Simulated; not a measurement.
The site moment computed for GdSi2Ni, space group Cmcm.

Computed with an electronic-structure code: PBEsol with U = 6 eV on Gd f; plane-wave spin-polarised DFT, collinear, default PAW files, self-consistent single point. Settings: cutoff 420 eV, 10×10×8 k-mesh, Fermi-Dirac occupations, smearing width 0.1 eV, search for lower states off, initial order ferro ++++, supercell matrix ([1, 0, 0], [0, 1, 0], [0, 0, 1]), start orbitals atoms, PAW set soft 2, starting moments 7 7 0 0 0 0 1 1 μB. The run is spin-polarised, with a total moment of 14.27 μB a cell. The program's warnings: filled band counts differ across k points. Functional: PBEsol with U = 6 eV on Gd f. The state is ferromagnetic and need not be the lowest. The cell is a computed entry of a database, at its computed volume; whether it is the phase that this substance takes at low temperature was not checked, so the results belong to this structure alone. The program's own search for lower states was off in the run that this rests on. The 4f shell is half filled, so it carries no orbital moment to first order.

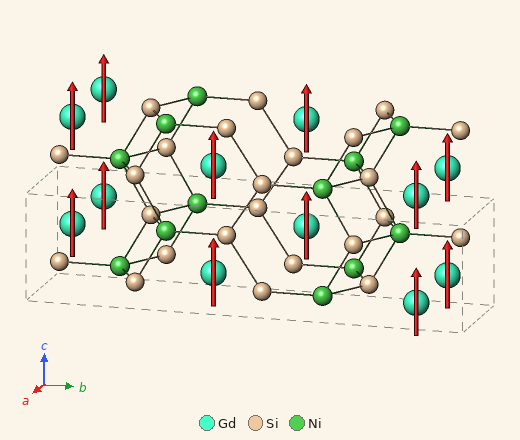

Site moment as arrows, the longest 7.06 μB. Up and down stand for the sign. Arrows give size and sign along the axis of quantisation, drawn up and down the page. 1×1×2 conventional cells are drawn. Some periodic images of atoms are drawn too.

Q: Describe the result.

Of the site moment by atom, the largest in size is 7.06 μB, on Gd1. By Hund's rule a half-filled 4f shell holds seven parallel spins, so Gd carries about 7 μB. The site moments add up to 14.06 μB, near the cell's 14.27 μB; the rest lies between the atoms. Symmetry leaves 4 kinds of site among the 8 atoms, and equivalent atoms carry values of equal size.

Site moment by atom:

```csv
atom,site moment (μB)
Gd1,7.06
Gd2,7.06
Si3,-0.02
Si4,-0.02
Si5,-0.02
Si6,-0.02
Ni7,0.00
Ni8,0.00
```

Measured cost: 81 s on 4 threads of Arm Neoverse V1, shared host (SCF, PBEsol+U, spin-polarised, GdSi2Ni, 8 atoms, k-mesh 10×10×8, cutoff 420 eV).

[Logs and program files are shortened in this print: banners, set-up blocks, solver, clock and traceback lines can be left out without a mark of their own.]

[Logs are printed without paths, hosts, clocks, repeated set-up lines and the standing remarks that a program may print on its own settings, such as how far it seeks lower states.]

[Hosts, paths, dates, database ids (printed as entryN), source tags and the programs' standing remarks are cut or masked in the printed files.]

[Where a cell is said to come from a database of computed structures, the database is the Materials Project.]
